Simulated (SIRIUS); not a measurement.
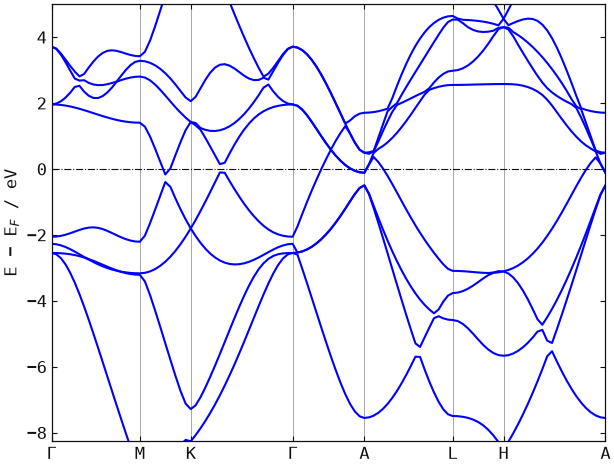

Band structure. Energies are counted from the Fermi level. The path runs straight from each named point to the next.

**Which Bravais lattice do the labels of the path belong to?**

A hexagonal (primitive) lattice: the path Γ–M–K–Γ–A–L–H–A runs through the special points of its Brillouin zone.

Calculation on AlB2-type TiB₂, space group P6/mmm, 3 atoms in the cell; a = 3.029 Å, c = 3.228 Å (hexagonal axes).

Method: PBE, all-electron FP-LAPW (ZORA valence), no spin polarisation, no spin-orbit coupling, 10×10×8 k mesh, Fermi-Dirac smearing of 0.05 eV (SIRIUS 7.12.0).

**Is there a gap at the Fermi level?**

A metal: bands cross the Fermi level along this path.

**Which levels at A lie nearest to the Fermi level?**

At A the nearest levels lie 0.12 eV below and 0.49 eV above the Fermi level.

Bands are joined in order of energy, so crossings between the computed points show as kinks or gaps.

A run of the PBE band structure behind this (3 atoms in its input) took 64 s on one thread of Arm Neoverse V2. The host was shared with other jobs, which can slow a run.
